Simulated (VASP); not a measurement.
# BaFe2S3 with r2SCAN + rVV10: from relaxation to properties, part 5 of 7

Aim: relax BaFe2S3 with r2SCAN + rVV10, compute its properties on that cell and hold them against experiment. The start is a cell from a database of measured crystal structures.

VASP 6.6.1; r2SCAN with rVV10, spin-polarised from a ferromagnetic start; plane waves and PAW (Ba_sv, Fe, S).

Still holding for the runs below: The magnetic state follows from one typed start and may not be the lowest. Experiment finds antiferromagnetic order in this phase (below 119 K, arxiv:1507.05864), so this ferromagnetic run describes another state. The k-mesh is coarse for a metal.

So far. Step 3 (Second relaxation): It ends with a largest force of 0.008 eV/Å and a pressure of 0.00 GPa. The volume moved by under 0.01 %: the run met its threshold at the first step. Step 4 (Density, ELF and potential (r2SCAN + rVV10)): In this run the pressure is 0.00 GPa, small enough to go on. The relaxed cell has a, b, c = 8.782, 11.314, 5.312 Å (conventional setting).

## Step 5: Band structure (r2SCAN + rVV10)

Levels along the symmetry lines show where the bands peak and cross; KPOINTS_OPT computes them in the converged potential.

File INCAR:

```
SYSTEM = BaFe2S3
PREC = Accurate
ENCUT = 400
EDIFF = 1E-06
NELM = 100
ISMEAR = 0
SIGMA = 0.05
LREAL = .FALSE.
ALGO = Normal
METAGGA = R2SCAN
LUSE_VDW = .TRUE.
IVDW_NL = 2
BPARAM = 11.95
CPARAM = 0.0093
LASPH = .TRUE.
NBANDS = 87
ISPIN = 2
MAGMOM = 0.026 0.026 3.253 3.253 3.253 3.253 0.178 0.178 0.178 0.178 0.156 0.156
LMAXMIX = 4
LORBIT = 11
LWAVE = .FALSE.
LCHARG = .FALSE.
KPAR = 4
NCORE = 2
```

File POSCAR:

```
BaFe2S3
1.0
    4.3911239071     -5.6567601445      0.0000000000
    4.3911239071      5.6567601445      0.0000000000
    0.0000000000      0.0000000000      5.3118836455
Ba Fe S
2 4 6
Direct
    0.3151726136      0.6848273864      0.2500000000
    0.6848273864      0.3151726136      0.7500000000
    0.8581544989      0.8581544989      0.0000000000
    0.1418455011      0.1418455011      0.5000000000
    0.1418455011      0.1418455011      0.0000000000
    0.8581544989      0.8581544989      0.5000000000
    0.8270045906      0.5925842256      0.2500000000
    0.1729954094      0.4074157744      0.7500000000
    0.5925842256      0.8270045906      0.7500000000
    0.4074157744      0.1729954094      0.2500000000
    0.8687308052      0.1312691948      0.2500000000
    0.1312691948      0.8687308052      0.7500000000
```

File KPOINTS:

```
Automatic mesh
0
Gamma
3 3 4
0 0 0
```

File KPOINTS_OPT:

```
Line mode
12
Line-mode
Reciprocal
  0.00000000   0.00000000   0.00000000 GAMMA
  0.40064540   0.40064540   0.00000000 X

  0.40064540   0.40064540   0.00000000 X
  0.00000000   0.50000000   0.00000000 S

  0.00000000   0.50000000   0.00000000 S
  0.00000000   0.50000000   0.50000000 R

  0.00000000   0.50000000   0.50000000 R
  0.40064540   0.40064540   0.50000000 A

  0.40064540   0.40064540   0.50000000 A
  0.00000000   0.00000000   0.50000000 Z

  0.00000000   0.00000000   0.50000000 Z
  0.00000000   0.00000000   0.00000000 GAMMA

  0.00000000   0.00000000   0.00000000 GAMMA
 -0.50000000   0.50000000   0.00000000 Y

 -0.50000000   0.50000000   0.00000000 Y
 -0.40064540   0.59935460   0.00000000 X1

 -0.40064540   0.59935460   0.00000000 X1
 -0.40064540   0.59935460   0.50000000 A1

 -0.40064540   0.59935460   0.50000000 A1
 -0.50000000   0.50000000   0.50000000 T

 -0.50000000   0.50000000   0.50000000 T
 -0.50000000   0.50000000   0.00000000 Y

  0.00000000   0.00000000   0.50000000 Z
 -0.50000000   0.50000000   0.50000000 T
```

The projector-augmented-wave data sets are Ba_sv, Fe and S (PBE family, release 64).

The run is started by

```console
mpirun -np 8 vasp_std
```

What it wrote:

```text
[... set-up lines as in an earlier step ...]
 entering main loop
       N       E                     dE             d eps       ncg     rms          rms(c)
Total rVV10 correction in eV:      1.9621156    99.4996742
Total rVV10 correction in eV:      1.9621156    99.4996742
Total rVV10 correction in eV:      1.9621156    99.4996742
Total rVV10 correction in eV:      1.9621156    99.4996742
DAV:   1     0.586596909447E+03    0.58660E+03   -0.28815E+04  4176   0.806E+02
DAV:   2    -0.103274305852E+03   -0.68987E+03   -0.62219E+03  4341   0.233E+02
DAV:   3    -0.189803607051E+03   -0.86529E+02   -0.81630E+02  5320   0.954E+01
DAV:   4    -0.194466575637E+03   -0.46630E+01   -0.45864E+01  6192   0.224E+01
DAV:   5    -0.194703509124E+03   -0.23693E+00   -0.23663E+00  6296   0.409E+00    0.333E+01
Total rVV10 correction in eV:      1.9406341    99.4996721
Total rVV10 correction in eV:      1.9406341    99.4996721
Total rVV10 correction in eV:      1.9406341    99.4996721
Total rVV10 correction in eV:      1.9406341    99.4996721
DAV:   6    -0.191845371820E+03    0.28581E+01   -0.94587E+01  5745   0.882E+01    0.729E+01
Total rVV10 correction in eV:      1.9693690    99.4996719
Total rVV10 correction in eV:      1.9693690    99.4996719
Total rVV10 correction in eV:      1.9693690    99.4996719
Total rVV10 correction in eV:      1.9693690    99.4996719
DAV:   7    -0.168204002161E+03    0.23641E+02   -0.52881E+01  5331   0.734E+01    0.195E+01
Total rVV10 correction in eV:      2.0087400    99.4996719
Total rVV10 correction in eV:      2.0087400    99.4996719
Total rVV10 correction in eV:      2.0087400    99.4996719
Total rVV10 correction in eV:      2.0087400    99.4996719
DAV:   8    -0.170111598557E+03   -0.19076E+01   -0.60905E+00  5793   0.102E+01    0.104E+01
Total rVV10 correction in eV:      2.0582995    99.4996719
Total rVV10 correction in eV:      2.0582995    99.4996719
Total rVV10 correction in eV:      2.0582995    99.4996719
Total rVV10 correction in eV:      2.0582995    99.4996719
DAV:   9    -0.169961092623E+03    0.15051E+00   -0.12765E+00  5942   0.675E+00    0.469E+00
Total rVV10 correction in eV:      2.0687827    99.4996719
Total rVV10 correction in eV:      2.0687827    99.4996719
Total rVV10 correction in eV:      2.0687827    99.4996719
Total rVV10 correction in eV:      2.0687827    99.4996719
DAV:  10    -0.170228637410E+03   -0.26754E+00   -0.51842E-01  6184   0.439E+00    0.465E+00
Total rVV10 correction in eV:      2.0659893    99.4996719
Total rVV10 correction in eV:      2.0659893    99.4996719
Total rVV10 correction in eV:      2.0659893    99.4996719
Total rVV10 correction in eV:      2.0659893    99.4996719
DAV:  11    -0.170192101544E+03    0.36536E-01   -0.63554E-02  5906   0.177E+00    0.292E+00
Total rVV10 correction in eV:      2.0640722    99.4996719
Total rVV10 correction in eV:      2.0640722    99.4996719
Total rVV10 correction in eV:      2.0640722    99.4996719
Total rVV10 correction in eV:      2.0640722    99.4996719
DAV:  12    -0.170194582737E+03   -0.24812E-02   -0.40183E-02  6000   0.137E+00    0.160E+00
Total rVV10 correction in eV:      2.0631923    99.4996719
Total rVV10 correction in eV:      2.0631923    99.4996719
Total rVV10 correction in eV:      2.0631923    99.4996719
Total rVV10 correction in eV:      2.0631923    99.4996719
DAV:  13    -0.170184418539E+03    0.10164E-01   -0.24516E-02  6368   0.139E+00    0.450E-01
Total rVV10 correction in eV:      2.0633016    99.4996719
Total rVV10 correction in eV:      2.0633016    99.4996719
Total rVV10 correction in eV:      2.0633016    99.4996719
Total rVV10 correction in eV:      2.0633016    99.4996719
DAV:  14    -0.170185350929E+03   -0.93239E-03   -0.93072E-03  6032   0.390E-01    0.284E-01
Total rVV10 correction in eV:      2.0637518    99.4996719
Total rVV10 correction in eV:      2.0637518    99.4996719
Total rVV10 correction in eV:      2.0637518    99.4996719
Total rVV10 correction in eV:      2.0637518    99.4996719
DAV:  15    -0.170185274777E+03    0.76151E-04   -0.35216E-04  6066   0.140E-01    0.160E-01
Total rVV10 correction in eV:      2.0653578    99.4996719
Total rVV10 correction in eV:      2.0653578    99.4996719
Total rVV10 correction in eV:      2.0653578    99.4996719
Total rVV10 correction in eV:      2.0653578    99.4996719
DAV:  16    -0.170185271404E+03    0.33730E-05   -0.37136E-04  6136   0.192E-01    0.588E-02
Total rVV10 correction in eV:      2.0655925    99.4996719
Total rVV10 correction in eV:      2.0655925    99.4996719
Total rVV10 correction in eV:      2.0655925    99.4996719
Total rVV10 correction in eV:      2.0655925    99.4996719
DAV:  17    -0.170185306083E+03   -0.34679E-04   -0.16081E-04  5698   0.646E-02    0.411E-02
Total rVV10 correction in eV:      2.0656434    99.4996719
Total rVV10 correction in eV:      2.0656434    99.4996719
Total rVV10 correction in eV:      2.0656434    99.4996719
Total rVV10 correction in eV:      2.0656434    99.4996719
DAV:  18    -0.170185301522E+03    0.45615E-05   -0.74371E-06  6112   0.230E-02    0.293E-02
Total rVV10 correction in eV:      2.0656670    99.4996719
Total rVV10 correction in eV:      2.0656670    99.4996719
Total rVV10 correction in eV:      2.0656670    99.4996719
Total rVV10 correction in eV:      2.0656670    99.4996719
DAV:  19    -0.170185300518E+03    0.10035E-05   -0.23718E-06  4186   0.742E-03    0.184E-02
Total rVV10 correction in eV:      2.0656992    99.4996719
Total rVV10 correction in eV:      2.0656992    99.4996719
Total rVV10 correction in eV:      2.0656992    99.4996719
Total rVV10 correction in eV:      2.0656992    99.4996719
DAV:  20    -0.170185299437E+03    0.10814E-05   -0.24302E-06  4824   0.136E-02    0.612E-03
Total rVV10 correction in eV:      2.0657156    99.4996719
Total rVV10 correction in eV:      2.0657156    99.4996719
Total rVV10 correction in eV:      2.0657156    99.4996719
Total rVV10 correction in eV:      2.0657156    99.4996719
DAV:  21    -0.170185300545E+03   -0.11078E-05   -0.72930E-07  2578   0.578E-03    0.537E-03
Total rVV10 correction in eV:      2.0657075    99.4996719
Total rVV10 correction in eV:      2.0657075    99.4996719
Total rVV10 correction in eV:      2.0657075    99.4996719
Total rVV10 correction in eV:      2.0657075    99.4996719
DAV:  22    -0.170185300287E+03    0.25806E-06   -0.40173E-07  2550   0.225E-03
Total rVV10 correction in eV:      2.0657238    99.4996719
Total rVV10 correction in eV:      2.0657238    99.4996719
Total rVV10 correction in eV:      2.0657238    99.4996719
Total rVV10 correction in eV:      2.0657238    99.4996719
Total rVV10 correction in eV:      2.0657027    99.4996719
Total rVV10 correction in eV:      2.0657027    99.4996719
Total rVV10 correction in eV:      2.0657027    99.4996719
Total rVV10 correction in eV:      2.0657027    99.4996719
   1 F= -.17018530E+03 E0= -.17018365E+03  d E =-.329981E-02  mag=    15.0456
 Start KPOINTS_OPT (optional k-point list driver)
k-point batch [1-12\144]
       N       E                     dE             ncg
DAV:   1     0.575937683448E+04   -0.21045E+04     4176
DAV:   2    -0.235870066253E+04   -0.81181E+04     4368
DAV:   3    -0.329647796036E+04   -0.93778E+03     5221
DAV:   4    -0.334148648251E+04   -0.45009E+02     5696
DAV:   5    -0.334362083418E+04   -0.21344E+01     6272
DAV:   6    -0.334364253564E+04   -0.21701E-01     5458
DAV:   7    -0.334364346935E+04   -0.93371E-03     6248
DAV:   8    -0.334364347827E+04   -0.89198E-05     5450
DAV:   9    -0.334364347852E+04   -0.25315E-06     3976
[...]
k-point batch [133-144\144]
       N       E                     dE             ncg
DAV:   1     0.577752903861E+04   -0.15507E+05     4176
DAV:   2    -0.233783473824E+04   -0.81154E+04     4336
DAV:   3    -0.329826692458E+04   -0.96043E+03     5264
DAV:   4    -0.334601827750E+04   -0.47751E+02     5616
DAV:   5    -0.334814172441E+04   -0.21234E+01     6242
DAV:   6    -0.334816731318E+04   -0.25589E-01     5483
DAV:   7    -0.334816807351E+04   -0.76033E-03     6228
DAV:   8    -0.334816808218E+04   -0.86672E-05     5390
DAV:   9    -0.334816808236E+04   -0.17611E-06     3976
```

It took 8.7 min on 8 MPI ranks of Intel Xeon 6975P-C (Granite Rapids), shared host; peak memory 4.2 GiB.

OUTCAR, selected parts (step 5):

```text
   k-points           NKPTS =     12   k-points in BZ     NKDIM =     12   number of bands    NBANDS=     87

   NELECT =      88.0000    total number of electrons

 E-fermi :   3.7432

 spin component 1
 k-point     1 :       0.0000    0.0000    0.0000
  band No.  band energies     occupation
    ...
     47       2.5268      1.00000
     48       2.8021      1.00000
     49       3.0923      1.00000
     50       3.5839      1.00000
     51       3.7104      0.82322
     52       4.2494      0.00000
     53       6.4883      0.00000
     54       6.8766      0.00000
     55       6.9392      0.00000
     56       7.2743      0.00000
    ...

 k-point     2 :       0.3333    0.0000    0.0000
  band No.  band energies     occupation
    ...
     47       2.5669      1.00000
     48       2.6121      1.00000
     49       3.0483      1.00000
     50       3.2925      1.00000
     51       3.4034      1.00000
     52       4.0467      0.00000
     53       6.9291      0.00000
     54       7.4278      0.00000
     55       7.4686      0.00000
     56       7.4692      0.00000
    ...

  Total       -0.0429179     -0.0048822      0.0205298      0.0000000      0.0000000      0.0000000
  in kB       -0.2605718     -0.0296421      0.1246445      0.0000000      0.0000000      0.0000000
  external PRESSURE =      -0.0551898 kB  Pullay stress =       0.0000000 kB

 POSITION                                       TOTAL-FORCE (eV/Angst)
 -----------------------------------------------------------------------------------
      4.39112      2.09105      1.32797         0.000000     -0.008434     -0.000000
      4.39112     -2.09105      3.98391         0.000000      0.008434      0.000000
      7.53653      0.00000      0.00000        -0.008074      0.000000     -0.000000
      1.24572      0.00000      2.65594         0.008074      0.000000     -0.000000
      1.24572      0.00000      0.00000         0.008074      0.000000     -0.000000
      7.53653      0.00000      2.65594        -0.008074      0.000000     -0.000000
      6.23359     -1.32606      1.32797        -0.001693      0.005985     -0.000000
      2.54866      1.32606      3.98391         0.001693     -0.005985     -0.000000
      6.23359      1.32606      3.98391        -0.001693     -0.005985     -0.000000
      2.54866     -1.32606      1.32797         0.001693      0.005985     -0.000000
      4.39112     -4.17164      1.32797         0.000000      0.005286      0.000000
      4.39112      4.17164      3.98391         0.000000     -0.005286     -0.000000
 -----------------------------------------------------------------------------------
    total drift:                                0.000000     -0.000000     -0.000000

  FREE ENERGIE OF THE ION-ELECTRON SYSTEM (eV)
  ---------------------------------------------------
  free  energy   TOTEN  =      -170.1853002867 eV

  energy  without entropy=     -170.1820004738  energy(sigma->0) =     -170.18365038

[... 10 parts as in an earlier step ...]

[... 12 further parts left out ...]
```

Numbers from this step:

* SCF cycles: 22
* bands: 87
* pressure: -0.005519 GPa

Spin up. The electronic bands at the labelled points (eV, zero at the Fermi level; # counts the bands kept):

```
    point    #35    #36    #37    #38   #39   #40   #41   #42
        Γ  -0.65  -0.16  -0.03   0.51  2.75  3.13  3.20  3.53
        X  -0.96  -0.74  -0.39  -0.09  3.50  3.82  4.08  4.20
        S  -1.02  -0.45  -0.39   0.27  3.49  3.56  3.87  3.95
        R  -0.54  -0.54  -0.25  -0.25  3.80  3.80  4.36  4.36
        A  -0.43  -0.43  -0.35  -0.35  3.85  3.85  4.01  4.01
        Z  -0.35  -0.35  -0.25  -0.25  3.57  3.57  3.79  3.79
        Γ  -0.65  -0.16  -0.03   0.51  2.75  3.13  3.20  3.53
        Y  -1.00  -0.86  -0.33  -0.09  3.45  3.95  3.99  4.20
       X1  -0.96  -0.74  -0.39  -0.09  3.50  3.82  4.08  4.20
       A1  -0.43  -0.43  -0.35  -0.35  3.85  3.85  4.01  4.01
        T  -0.36  -0.36  -0.36  -0.36  3.82  3.82  3.94  3.94
        Y  -1.00  -0.86  -0.33  -0.09  3.45  3.95  3.99  4.20
jump to Z  -0.35  -0.35  -0.25  -0.25  3.57  3.57  3.79  3.79
        T  -0.36  -0.36  -0.36  -0.36  3.82  3.82  3.94  3.94
```

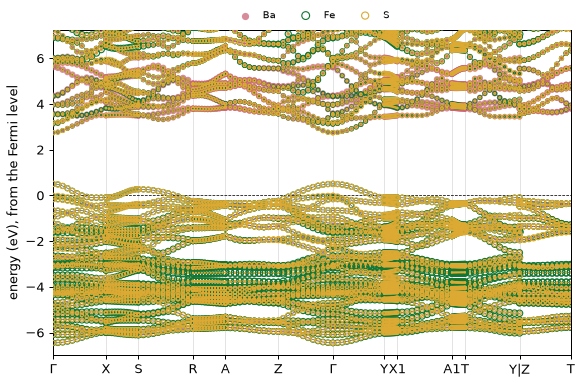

Electronic bands along the path; dots are coloured as in the legend, and their area grows with the weight.

Spin down. The electronic bands at the labelled points (eV, zero at the Fermi level; # counts the bands kept):

```
    point    #19    #20    #21    #22    #23   #24   #25   #26
        Γ  -1.51  -0.70  -0.61  -0.57  -0.37  0.58  0.92  1.07
        X  -1.46  -0.69  -0.49  -0.41   0.16  0.56  0.96  1.32
        S  -1.60  -0.62  -0.53  -0.45   0.04  0.55  0.92  1.28
        R  -0.84  -0.84  -0.18  -0.18   0.32  0.32  1.07  1.07
        A  -0.89  -0.89  -0.11  -0.11   0.37  0.37  1.01  1.01
        Z  -0.87  -0.87  -0.38  -0.38   0.25  0.25  0.70  0.70
        Γ  -1.51  -0.70  -0.61  -0.57  -0.37  0.58  0.92  1.07
        Y  -1.38  -0.76  -0.48  -0.35   0.16  0.57  0.97  1.33
       X1  -1.46  -0.69  -0.49  -0.41   0.16  0.56  0.96  1.32
       A1  -0.89  -0.89  -0.11  -0.11   0.37  0.37  1.01  1.01
        T  -0.90  -0.90  -0.11  -0.11   0.39  0.39  0.96  0.96
        Y  -1.38  -0.76  -0.48  -0.35   0.16  0.57  0.97  1.33
jump to Z  -0.87  -0.87  -0.38  -0.38   0.25  0.25  0.70  0.70
        T  -0.90  -0.90  -0.11  -0.11   0.39  0.39  0.96  0.96
```

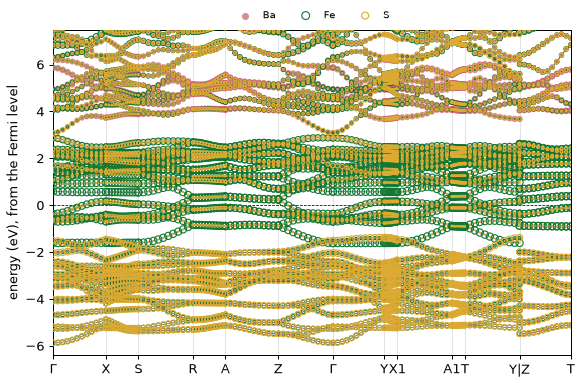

Electronic bands along the path; dots are coloured as in the legend, and their area grows with the weight.

There is no gap at this level.

Spin up: of the bands kept, 1 crosses the Fermi level on this path. Spin down: of the bands kept, 1 crosses the Fermi level on this path.

[end of part 5 of 7]

[Lines on the potential files, build, host, timing and source positions are cut from VASP's logs without a mark.]

[Logs are printed without paths, hosts, clocks, repeated set-up lines and the standing remarks that a program may print on its own settings, such as how far it seeks lower states.]

[Hosts, paths, dates, database ids (printed as entryN), source tags and the programs' standing remarks are cut or masked in the printed files.]

[A measured line is paired with the nearest computed mode of its activity, which favours agreement.]

[In band tables of VASP the shares of atoms and orbitals are scaled to a sum of 1 inside the atoms' spheres.]
